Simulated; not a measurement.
**Molecular dynamics of CH2BCl2InO (part 1 of 2)**

The run: molecular dynamics of CH2BCl2InO, SMILES [Cl][In]([Cl])[CH]1BO1. Method and program: RKS r2SCAN/def2-SVP.

The geometry comes from this level: PBE0-D4/def2-TZVP.

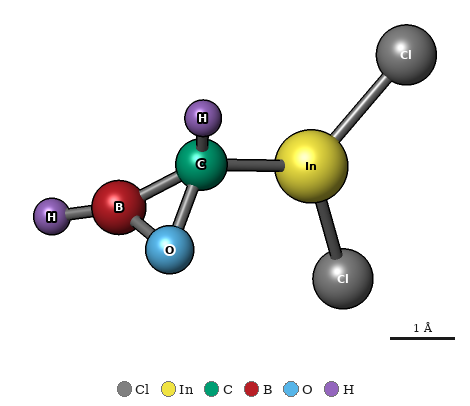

**Figure 1.** The input geometry (ball-and-stick view, seen at a tilt). Sticks mark near contacts.

### Summary

- outcome: finished
- mean temperature over the second half: 200 K
- trajectory: 30 steps, 30 fs
- ensemble: nvt_langevin
- temperature in the input: 300 K
- time step: 1 fs
- potential energy (last step): −34001.4445 eV
- SCF solution under orbital rotations (last step): stable
- largest force (length of the vector) (last step): 2.216 eV/Å
- dipole moment (last step): 3.02 D
- hardware: 4 threads of Intel Xeon, 15 GiB of memory available, shared host
- wall time: 54 s (CPU time 3.4 min)
- peak memory: 0.46 GiB

### Remarks

So short a trajectory is not equilibrated. The logged temperature at the start can lie below the typed one, since it is counted over all degrees of freedom. The temperature stays far from the 300 K of the thermostat over the second half: the run isn't equilibrated.

### Input
```yaml
crystal:
  periodic: [false, false, false]
  atoms:
    - {symbol: Cl, position_ang: [-0.837329, -2.903671, 0.751813]}
    - {symbol: In, position_ang: [0.716474, -1.200993, 0.521074]}
    - {symbol: Cl, position_ang: [2.909331, -1.893239, 0.810454]}
    - {symbol: C, position_ang: [0.164313, 0.786121, -0.000597]}
    - {symbol: B, position_ang: [-1.023957, 1.136476, -0.868839]}
    - {symbol: O, position_ang: [-1.209584, 1.228022, 0.442620]}
    - {symbol: H, position_ang: [0.922562, 1.539293, 0.204566]}
    - {symbol: H, position_ang: [-1.641810, 1.307991, -1.861092]}
basis:
  gaussian: {orbitals: def2-SVP}
hamiltonian: {xc: {name: r2SCAN}}
md: {timestep: 1 fs, n_steps: 30, ensemble: nvt_langevin, temperature: 300, initial_velocities: maxwell_boltzmann, friction: 0.01, seed: 4}
```

Run as:
```bash
dft run in.yaml --threads 4 --pin off --events-out ev --progress --plain --max-ram 10444MiB
```

### Output
```
Functional definition: r2SCAN
  name "r2SCAN"
  cite "Furness, Kaplan, Ning, Perdew & Sun, J. Phys. Chem. Lett. 11, 8208 (2020) doi:10.1021/acs.jpclett.0c02405"
  cite "Furness, Kaplan, Ning, Perdew & Sun, J. Phys. Chem. Lett. 11, 9248 (2020) doi:10.1021/acs.jpclett.0c03077"
  parent r2scan
  parameter k0 = 0.174
  parameter k1 = 0.065
  parameter a1 = 4.9479
  exchange = r2scan_x(k0 = k0, k1 = k1, a1 = a1)
  correlation = r2scan_c
1277 factors; their error is unknown
mean field evaluation 1: about -33995.5812 eV, gradient 4.9e1 eV
mean field evaluation 2: about -33967.0382 eV, gradient 1.1e2 eV
mean field evaluation 4: about -34001.3654 eV, gradient 1.2e1 eV
mean field evaluation 8: about -34001.6731 eV, gradient 4.4e-2 eV
mean field evaluation 16: about -34001.6234 eV, gradient 8.2e-5 eV
mean field -34001.62344684 eV, -1249.5366145431 hartree, gradient 1.1e-5 eV, S^2 0.000000; 0 other end points of the search recorded, 0 dependent functions left out
the calculation of the forces begins
reference -34001.62346168 eV, -1249.5366150884 hartree; 38, 38 occupied and 76, 76 virtual orbitals, 1277 factors
md step     0: t =     0.00 fs  T =   262.5 K  F+E_penalty+E_count = -34001.62344684 eV  E_kin = 0.271446 eV  (30 SCF iters)
these checks for a lower state are left out or cut short: starts, cluster_reference, orbital_swaps, neighbouring_geometries, increment
1277 factors; their error is unknown
mean field -34001.61189828 eV, -1249.5361901416 hartree, gradient 9.9e-6 eV, S^2 0.000000; 0 other end points of the search recorded, 0 dependent functions left out
the calculation of the forces begins
reference -34001.61191314 eV, -1249.5361906874 hartree; 38, 38 occupied and 76, 76 virtual orbitals, 1277 factors
md step     1: t =     1.00 fs  T =   260.1 K  F+E_penalty+E_count = -34001.61189828 eV  E_kin = 0.268987 eV  (34 SCF iters)
[... from here on the SCF iterations and repeated set-up lines of each step are left out, up to the last step ...]
md step     2: t =     2.00 fs  T =   228.4 K  F+E_penalty+E_count = -34001.58659746 eV  E_kin = 0.236173 eV  (33 SCF iters)
md step     3: t =     3.00 fs  T =   201.8 K  F+E_penalty+E_count = -34001.55856829 eV  E_kin = 0.208647 eV  (34 SCF iters)
md step     4: t =     4.00 fs  T =   205.7 K  F+E_penalty+E_count = -34001.52985857 eV  E_kin = 0.212712 eV  (34 SCF iters)
md step     5: t =     5.00 fs  T =   176.9 K  F+E_penalty+E_count = -34001.49577146 eV  E_kin = 0.182913 eV  (34 SCF iters)
md step     6: t =     6.00 fs  T =   154.9 K  F+E_penalty+E_count = -34001.46253886 eV  E_kin = 0.160129 eV  (34 SCF iters)
md step     7: t =     7.00 fs  T =   121.5 K  F+E_penalty+E_count = -34001.43571968 eV  E_kin = 0.125612 eV  (34 SCF iters)
md step     8: t =     8.00 fs  T =   104.9 K  F+E_penalty+E_count = -34001.41643640 eV  E_kin = 0.108526 eV  (34 SCF iters)
md step     9: t =     9.00 fs  T =   102.3 K  F+E_penalty+E_count = -34001.40695023 eV  E_kin = 0.105827 eV  (34 SCF iters)
md step    10: t =    10.00 fs  T =   103.5 K  F+E_penalty+E_count = -34001.40736433 eV  E_kin = 0.107035 eV  (34 SCF iters)
md step    11: t =    11.00 fs  T =   110.2 K  F+E_penalty+E_count = -34001.42033480 eV  E_kin = 0.113929 eV  (34 SCF iters)
md step    12: t =    12.00 fs  T =   141.5 K  F+E_penalty+E_count = -34001.44389395 eV  E_kin = 0.146284 eV  (34 SCF iters)
md step    13: t =    13.00 fs  T =   165.8 K  F+E_penalty+E_count = -34001.47198489 eV  E_kin = 0.171489 eV  (34 SCF iters)
md step    14: t =    14.00 fs  T =   186.5 K  F+E_penalty+E_count = -34001.49116134 eV  E_kin = 0.192885 eV  (34 SCF iters)
md step    15: t =    15.00 fs  T =   188.0 K  F+E_penalty+E_count = -34001.49564481 eV  E_kin = 0.194424 eV  (33 SCF iters)
md step    16: t =    16.00 fs  T =   203.4 K  F+E_penalty+E_count = -34001.49156670 eV  E_kin = 0.210373 eV  (34 SCF iters)
md step    17: t =    17.00 fs  T =   189.4 K  F+E_penalty+E_count = -34001.48656440 eV  E_kin = 0.195850 eV  (30 SCF iters)
md step    18: t =    18.00 fs  T =   207.8 K  F+E_penalty+E_count = -34001.48836779 eV  E_kin = 0.214851 eV  (34 SCF iters)
md step    19: t =    19.00 fs  T =   194.5 K  F+E_penalty+E_count = -34001.49418593 eV  E_kin = 0.201157 eV  (34 SCF iters)
md step    20: t =    20.00 fs  T =   222.5 K  F+E_penalty+E_count = -34001.49223200 eV  E_kin = 0.230066 eV  (33 SCF iters)
md step    21: t =    21.00 fs  T =   202.9 K  F+E_penalty+E_count = -34001.47618421 eV  E_kin = 0.209802 eV  (32 SCF iters)
md step    22: t =    22.00 fs  T =   192.7 K  F+E_penalty+E_count = -34001.45966138 eV  E_kin = 0.199225 eV  (33 SCF iters)
md step    23: t =    23.00 fs  T =   209.6 K  F+E_penalty+E_count = -34001.46604010 eV  E_kin = 0.216727 eV  (33 SCF iters)
md step    24: t =    24.00 fs  T =   226.1 K  F+E_penalty+E_count = -34001.49473444 eV  E_kin = 0.233795 eV  (33 SCF iters)
md step    25: t =    25.00 fs  T =   232.1 K  F+E_penalty+E_count = -34001.51824424 eV  E_kin = 0.239990 eV  (32 SCF iters)
md step    26: t =    26.00 fs  T =   221.1 K  F+E_penalty+E_count = -34001.51147249 eV  E_kin = 0.228676 eV  (32 SCF iters)
md step    27: t =    27.00 fs  T =   196.5 K  F+E_penalty+E_count = -34001.48093583 eV  E_kin = 0.203184 eV  (32 SCF iters)
md step    28: t =    28.00 fs  T =   169.4 K  F+E_penalty+E_count = -34001.44926731 eV  E_kin = 0.175169 eV  (33 SCF iters)
md step    29: t =    29.00 fs  T =   167.8 K  F+E_penalty+E_count = -34001.43611537 eV  E_kin = 0.173524 eV  (33 SCF iters)
these checks for a lower state are left out or cut short: starts, cluster_reference, orbital_swaps, neighbouring_geometries, increment
1277 factors; their error is unknown
mean field -34001.44448919 eV, -1249.5300379709 hartree, gradient 2.6e-5 eV, S^2 0.000000; 0 other end points of the search recorded, 0 dependent functions left out
the calculation of the forces begins
reference -34001.44450390 eV, -1249.5300385116 hartree; 38, 38 occupied and 76, 76 virtual orbitals, 1277 factors
1277 factors; their error is unknown
mean field evaluation 256: about -34001.4943 eV, gradient 3.6e-1 eV
mean field -34001.44448919 eV, -1249.5300379709 hartree, gradient 2.6e-5 eV, S^2 0.000000; 1 other end points of the search recorded, 0 dependent functions left out
the calculation of the forces begins
reference -34001.44450390 eV, -1249.5300385116 hartree; 38, 38 occupied and 76, 76 virtual orbitals, 1277 factors
md step    30: t =    30.00 fs  T =   175.5 K  F+E_penalty+E_count = -34001.44448919 eV  E_kin = 0.181453 eV  (30 SCF iters)
```

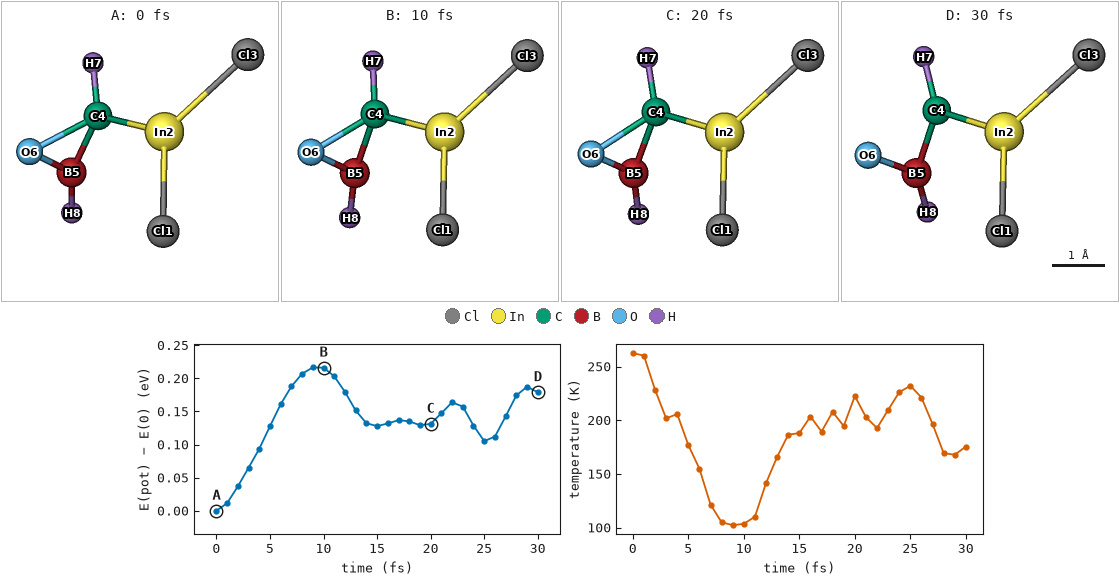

**Figure 2.** Frames of the molecular dynamics (ball-and-stick, seen at a tilt) above the curves, on which the letters mark them. The trajectory kept here has 31 frames over 30 fs. The temperature starts at 262 K, ranges from 102 to 262 K and averages 200 K over the second half. The potential energy ends 0.179 eV above its first value. After an unweighted best fit of the last frame on the first, the root-mean-square displacement is 0.13 Å.

```
Total energy: -34001.44450390 eV, -1249.5300385116 hartree
Atom 0 at    -0.858444    -2.885793     0.814987 Å, force    -0.355891    -0.323863     0.013048 eV/Å
Atom 1 at     0.711039    -1.217610     0.517327 Å, force     0.312731     0.615950     0.141708 eV/Å
Atom 2 at     2.912559    -1.949147     0.763415 Å, force     0.257348    -0.112451     0.003140 eV/Å
Atom 3 at     0.242630     0.827675     0.017863 Å, force    -0.798432     0.161771     0.513664 eV/Å
Atom 4 at    -0.981556     0.999503    -0.880202 Å, force    -0.249360     0.984910     0.381792 eV/Å
Atom 5 at    -1.264118     1.189502     0.445480 Å, force     0.909719    -0.626478    -1.920668 eV/Å
Atom 6 at     0.930109     1.650858     0.323475 Å, force    -0.272347    -0.499748    -0.337064 eV/Å
Atom 7 at    -1.469386     1.095841    -2.024409 Å, force     0.196233    -0.200091     1.204379 eV/Å
Dipole moment:    -0.024607     0.531363    -0.336640 e Å
```

### Trajectory as extended XYZ (Å, eV, eV/Å), 25 of the 31 frames kept, from step=0 to step=30
```
8
Properties=species:S:1:pos:R:3:forces:R:3 step=0 time_fs=0.0 energy=-34001.62345 temperature=262.5
Cl   -0.8373   -2.9037    0.7518   -0.3106  -0.3402   0.0488
In    0.7165   -1.2010    0.5211   -0.0634   0.2385  -0.0463
Cl    2.9093   -1.8932    0.8105    0.4387  -0.1414   0.0540
C     0.1643    0.7861   -0.0006    0.0794  -0.1269  -0.0539
B    -1.0240    1.1365   -0.8688   -0.0366  -0.0246  -0.0537
O    -1.2096    1.2280    0.4426   -0.2440   0.0837   0.2035
H     0.9226    1.5393    0.2046    0.2877   0.2638   0.0858
H    -1.6418    1.3080   -1.8611   -0.1512   0.0470  -0.2381
8
Properties=species:S:1:pos:R:3:forces:R:3 step=1 time_fs=1.0 energy=-34001.61190 temperature=260.1
Cl   -0.8348   -2.9000    0.7522   -0.3634  -0.3972   0.0563
In    0.7164   -1.2016    0.5212   -0.0536   0.3324  -0.0697
Cl    2.9071   -1.8929    0.8084    0.4843  -0.1567   0.0591
C     0.1625    0.7908    0.0074   -0.1758  -0.4474  -0.2721
B    -1.0194    1.1341   -0.8766   -0.3386  -0.0070   0.1756
O    -1.2091    1.2210    0.4466   -0.1731   0.1358  -0.2198
H     0.9230    1.5320    0.1959    0.5016   0.5428   0.2005
H    -1.6720    1.3000   -1.8664    0.1186  -0.0026   0.0702
8
Properties=species:S:1:pos:R:3:forces:R:3 step=2 time_fs=2.0 energy=-34001.58660 temperature=228.4
Cl   -0.8325   -2.8966    0.7527   -0.4143  -0.4523   0.0634
In    0.7164   -1.2024    0.5214   -0.0495   0.4223  -0.0900
Cl    2.9047   -1.8925    0.8064    0.5348  -0.1736   0.0647
C     0.1609    0.7945    0.0151   -0.3000  -0.5946  -0.4434
B    -1.0153    1.1314   -0.8846   -0.6186   0.0058   0.4266
O    -1.2089    1.2144    0.4509   -0.0968   0.1789  -0.6307
H     0.9267    1.5290    0.1892    0.5626   0.6591   0.2635
H    -1.7017    1.2927   -1.8715    0.3818  -0.0457   0.3458
8
Properties=species:S:1:pos:R:3:forces:R:3 step=4 time_fs=4.0 energy=-34001.52986 temperature=205.7
Cl   -0.8280   -2.8895    0.7543   -0.5299  -0.5756   0.0795
In    0.7160   -1.2049    0.5220   -0.0069   0.6124  -0.1250
Cl    2.9001   -1.8930    0.8033    0.6233  -0.2033   0.0741
C     0.1582    0.7995    0.0276    0.1432  -0.1689  -0.5877
B    -1.0089    1.1260   -0.8999   -0.9111  -0.0094   1.0795
O    -1.2074    1.2015    0.4587   -0.0035   0.2432  -1.2975
H     0.9468    1.5449    0.1844   -0.0010   0.1791   0.2039
H    -1.7462    1.2794   -1.8715    0.6858  -0.0775   0.5732
8
Properties=species:S:1:pos:R:3:forces:R:3 step=5 time_fs=5.0 energy=-34001.49577 temperature=176.9
Cl   -0.8255   -2.8861    0.7551   -0.5943  -0.6438   0.0877
In    0.7157   -1.2064    0.5222    0.0226   0.7265  -0.1410
Cl    2.8979   -1.8935    0.8019    0.6661  -0.2178   0.0779
C     0.1566    0.8028    0.0336    0.4942   0.1299  -0.6180
B    -1.0061    1.1223   -0.9073   -0.9034  -0.0174   1.4755
O    -1.2061    1.1958    0.4616   -0.0030   0.2666  -1.5461
H     0.9586    1.5587    0.1878   -0.3837  -0.1710   0.1405
H    -1.7579    1.2729   -1.8664    0.7016  -0.0729   0.5235
8
Properties=species:S:1:pos:R:3:forces:R:3 step=6 time_fs=6.0 energy=-34001.46254 temperature=154.9
Cl   -0.8230   -2.8830    0.7563   -0.6556  -0.7088   0.0950
In    0.7155   -1.2077    0.5223    0.0448   0.8429  -0.1563
Cl    2.8957   -1.8939    0.8008    0.7092  -0.2324   0.0814
C     0.1544    0.8071    0.0400    0.7342   0.2757  -0.6817
B    -1.0042    1.1187   -0.9141   -0.7694  -0.0394   1.9273
O    -1.2048    1.1912    0.4633   -0.0362   0.2973  -1.7101
H     0.9670    1.5689    0.1924   -0.6334  -0.3842   0.1035
H    -1.7638    1.2666   -1.8554    0.6064  -0.0511   0.3408
```
